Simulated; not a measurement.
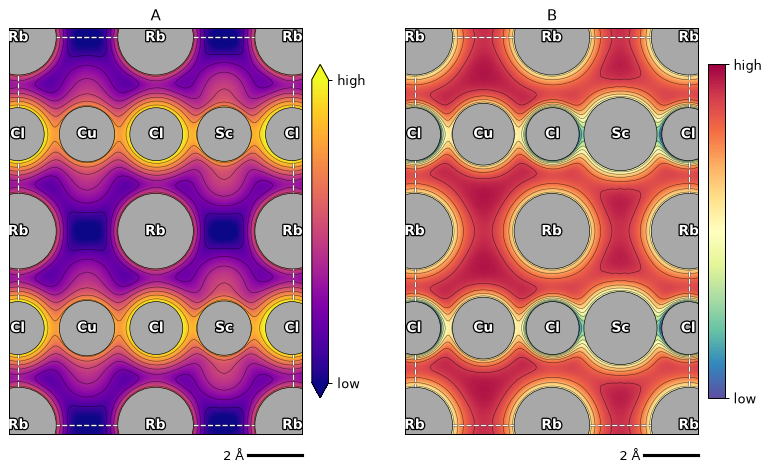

Rb$_{2}$ScCuCl$_{6}$: 2 fields on the (011) plane of the conventional cell, with unlabelled colour scales. Grey discs cover the atomic cores.

Space group Fm-3m; a structure from a database of computed crystals, not necessarily the ambient phase; computed pressure about −2 GPa in this cell; computed without spin polarisation.

Theory: DFT PBEsol, plane waves, PAW.

> The panels show electrostatic potential energy of an electron and valence pseudo-density in some order. Assign them.

Panel A: valence pseudo-density. Panel B: electrostatic potential energy of an electron (low next to the atoms, rising into the space between them). From the grid: Sc–Cl (2.51 Å): ρ is about 0.36 e/Å³ halfway. Cu–Cl (2.57 Å): the density is about 0.28 e/Å³ at the midpoint.

Timing: the run behind this (10 atoms in its input) took 7.6 s of wall time on one thread of Arm Neoverse V1. The host was shared, and the program was a development build.
